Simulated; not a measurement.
# C6H14Cl2O2Sn: single points with varied inputs, part 2 of 2

Gaussian basis; the settings change from run to run. The steps go on from the part before.

### 6 BHLYP/def2-TZVPD

File in.yaml:

```yaml
crystal:
  periodic: [false, false, false]
  atoms:
    - {symbol: C, position_ang: [-2.310770, -0.662328, -2.693340]}
    - {symbol: C, position_ang: [-1.913398, 0.051091, -1.419521]}
    - {symbol: C, position_ang: [-2.233490, -0.756642, -0.178689]}
    - {symbol: O, position_ang: [-0.506388, 0.288843, -1.501400]}
    - {symbol: Sn, position_ang: [0.371345, 1.764682, -0.608048]}
    - {symbol: Cl, position_ang: [-1.174452, 2.846827, 0.730061]}
    - {symbol: Cl, position_ang: [1.227750, 3.221220, -2.153230]}
    - {symbol: O, position_ang: [1.864724, 1.169162, 0.459589]}
    - {symbol: C, position_ang: [1.674486, 0.176075, 1.473534]}
    - {symbol: C, position_ang: [2.728371, 0.424523, 2.529589]}
    - {symbol: C, position_ang: [1.768308, -1.210413, 0.870895]}
    - {symbol: H, position_ang: [-3.385066, -0.861309, -2.701513]}
    - {symbol: H, position_ang: [-2.061662, -0.056253, -3.565580]}
    - {symbol: H, position_ang: [-1.780244, -1.614270, -2.772213]}
    - {symbol: H, position_ang: [-2.452392, 1.006831, -1.367403]}
    - {symbol: H, position_ang: [-1.946731, -0.215963, 0.727079]}
    - {symbol: H, position_ang: [-1.698230, -1.709175, -0.200747]}
    - {symbol: H, position_ang: [-3.304745, -0.962968, -0.117095]}
    - {symbol: H, position_ang: [0.683858, 0.300530, 1.937526]}
    - {symbol: H, position_ang: [2.635525, -0.300227, 3.341929]}
    - {symbol: H, position_ang: [2.627891, 1.428743, 2.943799]}
    - {symbol: H, position_ang: [3.724612, 0.329815, 2.091056]}
    - {symbol: H, position_ang: [1.011687, -1.353556, 0.096199]}
    - {symbol: H, position_ang: [1.622918, -1.974703, 1.638437]}
    - {symbol: H, position_ang: [2.752993, -1.354536, 0.419787]}
basis:
  gaussian: {orbitals: def2-TZVPD}
hamiltonian: {xc: {name: BHLYP}}
```

Command:

```console
$ dft run in.yaml --threads 11 --pin off --events-out ev --progress --plain --max-ram 174080MiB --backend cuda --devices 0, --max-vram 75GiB
```

The log of the run:

```text
Functional definition: BHLYP
  name "BHLYP"
  cite "Becke, J. Chem. Phys. 98, 1372 (1993) doi:10.1063/1.464304"
  cite "Becke, Phys. Rev. A 38, 3098 (1988) doi:10.1103/PhysRevA.38.3098"
  cite "Lee, Yang & Parr, Phys. Rev. B 37, 785 (1988) doi:10.1103/PhysRevB.37.785"
  parameter a = 0.5
  exchange = (1 - a)*b88_x + a*exact_x
  correlation = lyp_c
3700 factors; their error is unknown
mean field evaluation 1: about -41405.8244 eV, gradient 8.7e1 eV
mean field evaluation 2: about -41400.5305 eV, gradient 1.0e2 eV
mean field evaluation 4: about -41421.5733 eV, gradient 4.2e0 eV
mean field evaluation 8: about -41421.6136 eV, gradient 9.7e-2 eV
mean field evaluation 16: about -41421.8568 eV, gradient 2.2e-4 eV
mean field -41421.85682692 eV, -1522.2251616462 hartree, gradient 2.5e-5 eV, S^2 0.000000; 0 other end points of the search recorded, 0 dependent functions left out
reference -41421.85715023 eV, -1522.2251735276 hartree; 61, 61 occupied and 515, 515 virtual orbitals, 3700 factors
Total energy: -41421.85715023 eV, -1522.2251735276 hartree
```

It took 3 s on 1 × H100 with 11 threads of AMD EPYC 7R13, shared host.

### 7 wPBEh/def2-mTZVPP

in.yaml: that of step 6 with these lines changed.

```diff
@@ -29,3 +29,3 @@
 basis:
-  gaussian: {orbitals: def2-TZVPD}
-hamiltonian: {xc: {name: BHLYP}}
+  gaussian: {orbitals: def2-mTZVPP}
+hamiltonian: {xc: {name: wPBEh}}
```

Same command.

The log of the run, shortened:

```text
Functional definition: wPBEh
  name "wPBEh"
  cite "Heyd, Scuseria & Ernzerhof, J. Chem. Phys. 118, 8207 (2003) doi:10.1063/1.1564060"
  cite "Krukau, Vydrov, Izmaylov & Scuseria, J. Chem. Phys. 125, 224106 (2006) doi:10.1063/1.2404663"
  cite "Heyd & Scuseria, J. Chem. Phys. 120, 7274 (2004) doi:10.1063/1.1668634"
  cite "Ernzerhof & Perdew, J. Chem. Phys. 109, 3313 (1998) doi:10.1063/1.476928"
  cite "Perdew, Burke & Ernzerhof, Phys. Rev. Lett. 77, 3865 (1996) doi:10.1103/PhysRevLett.77.3865"
  parent pbe
[...]
3188 factors; their error is unknown
190 factors; integrals over basis functions are off by at most 2.1e-7 eV
[...]
mean field -41410.54927498 eV, -1521.8096167771 hartree, gradient 8.5e-5 eV, S^2 0.000000; 0 other end points of the search recorded, 0 dependent functions left out
reference -41410.54933701 eV, -1521.8096190565 hartree; 61, 61 occupied and 261, 261 virtual orbitals, 3188 factors
Total energy: -41410.54933701 eV, -1521.8096190565 hartree
```

Run time: 2.4 s. Hardware: 1 × H100 with 11 threads of AMD EPYC 7R13, shared host.

### 8 CCSD(T)/def2-TZVP

This run has density fitting with def2-universal-jkfit, correlated electrons set to outside_noble_gas, the search for lower states set to light.

in.yaml: that of step 7 with these lines changed.

```diff
@@ -29,3 +29,5 @@
 basis:
-  gaussian: {orbitals: def2-mTZVPP}
-hamiltonian: {xc: {name: wPBEh}}
+  gaussian: {orbitals: def2-TZVP, fitting: {mean_field: def2-universal-jkfit}}
+hamiltonian: {xc: {name: HF}}
+correlation: {method: ccsd_t, electrons: outside_noble_gas}
+scf: {lower_state_search: light}
```

The command is unchanged.

The log of the run, shortened:

```text
Functional definition: HF
  name "HF"
  cite "Fock, Z. Phys. 61, 126 (1930) doi:10.1007/BF01340294"
  parent pbe
[...]
1330 factors; integrals over basis functions are off by at most 8.7e-1 eV
[...]
mean field -41299.83056769 eV, -1517.7407793321 hartree, gradient 1.7e-6 eV, S^2 0.000000; 0 other end points of the search recorded, 0 dependent functions left out
27 core orbitals not correlated: weight in the atoms' cores, before any rotation towards them, 0.785 or more for the frozen orbitals, at most 0.207 for the correlated occupied ones
reference -41299.83056769 eV, -1517.7407793321 hartree; 34, 34 occupied and 395, 395 virtual orbitals, 1330 factors
second order -53.33457576 eV of doubles, -0.00000000 eV of singles
cycle   1  -54.62131275 eV  change    -1.3e0 eV  update   1.6e-1
[...]
cycle   9  -56.18818092 eV  change   -7.4e-5 eV  update   6.3e-5
perturbative correction -2.29904221 eV, -0.0844882430 hartree
Total energy: -41358.31779083 eV, -1519.8901451383 hartree
```

Wall time 21 s (1 × H100 with 11 threads of AMD EPYC 7R13, shared host).

T1 0.011.

### 9 B2GP-PLYP/def2-SVPD

Set apart from the defaults: atoms shaken by 0.08 Å.

File in.yaml:

```yaml
crystal:
  periodic: [false, false, false]
  atoms:
    - {symbol: C, position_ang: [-2.299958, -0.716803, -2.621908]}
    - {symbol: C, position_ang: [-1.943965, 0.151684, -1.354409]}
    - {symbol: C, position_ang: [-2.232782, -0.731440, -0.156531]}
    - {symbol: O, position_ang: [-0.533803, 0.359291, -1.633174]}
    - {symbol: Sn, position_ang: [0.314001, 1.724829, -0.544173]}
    - {symbol: Cl, position_ang: [-1.283404, 2.903930, 0.607720]}
    - {symbol: Cl, position_ang: [1.131367, 3.264543, -2.042706]}
    - {symbol: O, position_ang: [1.926803, 1.272312, 0.420741]}
    - {symbol: C, position_ang: [1.684674, 0.104892, 1.528372]}
    - {symbol: C, position_ang: [2.792363, 0.365327, 2.619436]}
    - {symbol: C, position_ang: [1.884714, -1.277386, 1.092683]}
    - {symbol: H, position_ang: [-3.349299, -0.920893, -2.765331]}
    - {symbol: H, position_ang: [-2.089602, -0.022432, -3.649053]}
    - {symbol: H, position_ang: [-1.720653, -1.560941, -2.816369]}
    - {symbol: H, position_ang: [-2.354406, 0.907360, -1.387036]}
    - {symbol: H, position_ang: [-1.969222, -0.248739, 0.803057]}
    - {symbol: H, position_ang: [-1.670204, -1.752313, -0.215906]}
    - {symbol: H, position_ang: [-3.331800, -1.144238, 0.009981]}
    - {symbol: H, position_ang: [0.690640, 0.142651, 1.958890]}
    - {symbol: H, position_ang: [2.657655, -0.092893, 3.343061]}
    - {symbol: H, position_ang: [2.645259, 1.411010, 2.998417]}
    - {symbol: H, position_ang: [3.611176, 0.259287, 2.024939]}
    - {symbol: H, position_ang: [0.978322, -1.499968, 0.065411]}
    - {symbol: H, position_ang: [1.547726, -2.140238, 1.635651]}
    - {symbol: H, position_ang: [2.911718, -1.251166, 0.457066]}
basis:
  gaussian: {orbitals: def2-SVPD}
hamiltonian: {xc: {name: B2GP-PLYP}}
```

The command is unchanged.

The log of the run, shortened:

```text
Functional definition: B2GP-PLYP
  name "B2GP-PLYP"
  cite "Karton, Tarnopolsky, Lamère, Schatz & Martin, J. Phys. Chem. A 112, 12868 (2008) doi:10.1021/jp801805p"
  cite "Becke, Phys. Rev. A 38, 3098 (1988) doi:10.1103/PhysRevA.38.3098"
  cite "Lee, Yang & Parr, Phys. Rev. B 37, 785 (1988) doi:10.1103/PhysRevB.37.785"
[...]
3676 factors; integrals over basis functions are off by at most 9.8e-4 eV
[...]
mean field -41350.89375875 eV, -1519.6173169917 hartree, gradient 9.1e-6 eV, S^2 0.000000; 0 other end points of the search recorded, 0 dependent functions left out
22 core orbitals not correlated: weight in the atoms' cores, before any rotation towards them, 1.000 or more for the frozen orbitals, at most 0.000 for the correlated occupied ones
reference -41350.89395851 eV, -1519.6173243328 hartree; 39, 39 occupied and 303, 303 virtual orbitals, 3676 factors
second order -54.91196220 eV of doubles, -0.00000000 eV of singles
Total energy: -41370.66226491 eV, -1520.3437961932 hartree
```

Wall time 3.7 s (1 × H100 with 11 threads of AMD EPYC 7R13, shared host); peak host memory 2.3 GiB.

### 10 B3LYP5/def2-TZVPD

This run has charge +1, multiplicity 2, atoms shaken by 0.03 Å, a point charge of -1.00 e beside it.

File in.yaml:

```yaml
crystal:
  periodic: [false, false, false]
  atoms:
    - {symbol: C, position_ang: [-2.335435, -0.643141, -2.706475]}
    - {symbol: C, position_ang: [-1.940310, 0.070234, -1.361226]}
    - {symbol: C, position_ang: [-2.250618, -0.745185, -0.140278]}
    - {symbol: O, position_ang: [-0.491158, 0.270865, -1.476150]}
    - {symbol: Sn, position_ang: [0.352352, 1.726299, -0.633056]}
    - {symbol: Cl, position_ang: [-1.191745, 2.881954, 0.695487]}
    - {symbol: Cl, position_ang: [1.225184, 3.172266, -2.181134]}
    - {symbol: O, position_ang: [1.868234, 1.151167, 0.444109]}
    - {symbol: C, position_ang: [1.702649, 0.206490, 1.435783]}
    - {symbol: C, position_ang: [2.768114, 0.459204, 2.548673]}
    - {symbol: C, position_ang: [1.779876, -1.172797, 0.887371]}
    - {symbol: H, position_ang: [-3.365491, -0.873602, -2.706479]}
    - {symbol: H, position_ang: [-2.116006, -0.061955, -3.566517]}
    - {symbol: H, position_ang: [-1.784916, -1.611070, -2.762785]}
    - {symbol: H, position_ang: [-2.460780, 1.026126, -1.346433]}
    - {symbol: H, position_ang: [-1.978909, -0.236137, 0.758415]}
    - {symbol: H, position_ang: [-1.740401, -1.723796, -0.197040]}
    - {symbol: H, position_ang: [-3.322318, -0.919918, -0.149787]}
    - {symbol: H, position_ang: [0.686422, 0.328849, 1.954845]}
    - {symbol: H, position_ang: [2.650150, -0.281070, 3.313242]}
    - {symbol: H, position_ang: [2.604578, 1.430456, 2.938325]}
    - {symbol: H, position_ang: [3.730733, 0.328634, 2.067096]}
    - {symbol: H, position_ang: [1.004638, -1.376336, 0.120911]}
    - {symbol: H, position_ang: [1.583395, -1.960173, 1.601554]}
    - {symbol: H, position_ang: [2.744702, -1.358628, 0.432483]}
basis:
  gaussian: {orbitals: def2-TZVPD, point_charges: [{charge: -1.00, position_ang: [8.577, 0.298, -0.220]}]}
total_charge: 1
magnetization: {spin_polarized: true, initial_magnetization: 1}
hamiltonian: {xc: {name: B3LYP5}}
```

The command is unchanged.

The log of the run, shortened:

```text
Functional definition: B3LYP5
  name "B3LYP5"
  cite "Stephens, Devlin, Chabalowski & Frisch, J. Phys. Chem. 98, 11623 (1994) doi:10.1021/j100096a001"
  cite "Becke, Phys. Rev. A 38, 3098 (1988) doi:10.1103/PhysRevA.38.3098"
  cite "Lee, Yang & Parr, Phys. Rev. B 37, 785 (1988) doi:10.1103/PhysRevB.37.785"
  cite "Vosko, Wilk & Nusair, Can. J. Phys. 58, 1200 (1980) doi:10.1139/p80-159"
[...]
3182 factors; their error is unknown
[...]
mean field -41412.33999855 eV, -1521.8754246544 hartree, gradient 3.8e-6 eV, S^2 0.759855; 8 other end points of the search recorded, 0 dependent functions left out
reference -41412.34045736 eV, -1521.8754415156 hartree; 61, 60 occupied and 515, 516 virtual orbitals, 3182 factors
Total energy: -41412.34045736 eV, -1521.8754415156 hartree
```

Wall time 14 s (1 × H100 with 11 threads of AMD EPYC 7R13, shared host).

⟨S²⟩ 0.760.

### 11 All runs side by side

| level | charge | multiplicity | geometry | functions | energy (eV) | time |
| --- | --- | --- | --- | --- | --- | --- |
| B3LYP5/def2-TZVPP | 0 | 1 | relaxed | 578 | -41420.604 | 10 s |
| wPBEh/def2-TZVP | 0 | 1 | relaxed | 456 | -41411.456 | 3.2 s |
| r2SCANh/def2-TZVPP | 0 | 3 | relaxed | 578 | -41419.682 | 17 s |
| r2SCAN/ANO-RCC-VTZP | 1 | 2 | shaken | 572 | -203727.790 | 35 s |
| BHLYP/def2-TZVPD | 0 | 1 | relaxed | 576 | -41421.857 | 3 s |
| wPBEh/def2-mTZVPP | 0 | 1 | relaxed | 322 | -41410.549 | 2.4 s |
| CCSD(T)/def2-TZVP | 0 | 1 | relaxed | 456 | -41358.318 | 21 s |
| B2GP-PLYP/def2-SVPD | 0 | 1 | shaken | 364 | -41370.662 | 3.7 s |
| B3LYP5/def2-TZVPD | 1 | 2 | shaken, point charge | 576 | -41412.340 | 14 s |

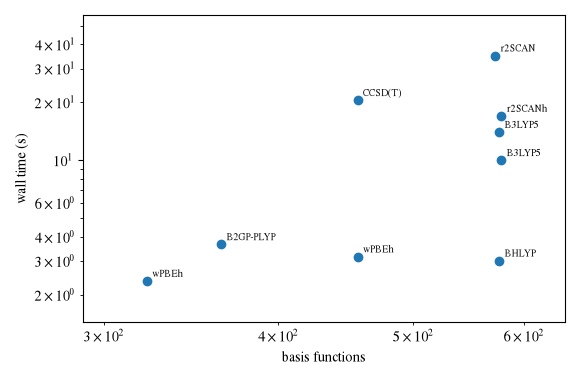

Wall time against the number of basis functions (shared host).

### 12 Results

The summary covers parts 1 to 2.

```
                                         quantity                      value
                                             runs                          9
                                         quickest   wPBEh/def2-mTZVPP, 2.4 s
                                          slowest  r2SCAN/ANO-RCC-VTZP, 35 s
spread of total energies, same state and geometry                    63.5 eV
```

r2SCAN/ANO-RCC-VTZP took 15 times as long as wPBEh/def2-mTZVPP. The jobs differ in tasks and options as well as level. The totals spread over 64 eV; they can't be compared across methods or bases. At the PBE0-D4/def2-TZVP geometry and in the same state, runs without warnings or point charges leave forces up to 0.09 eV/Å (wPBEh/def2-TZVP).
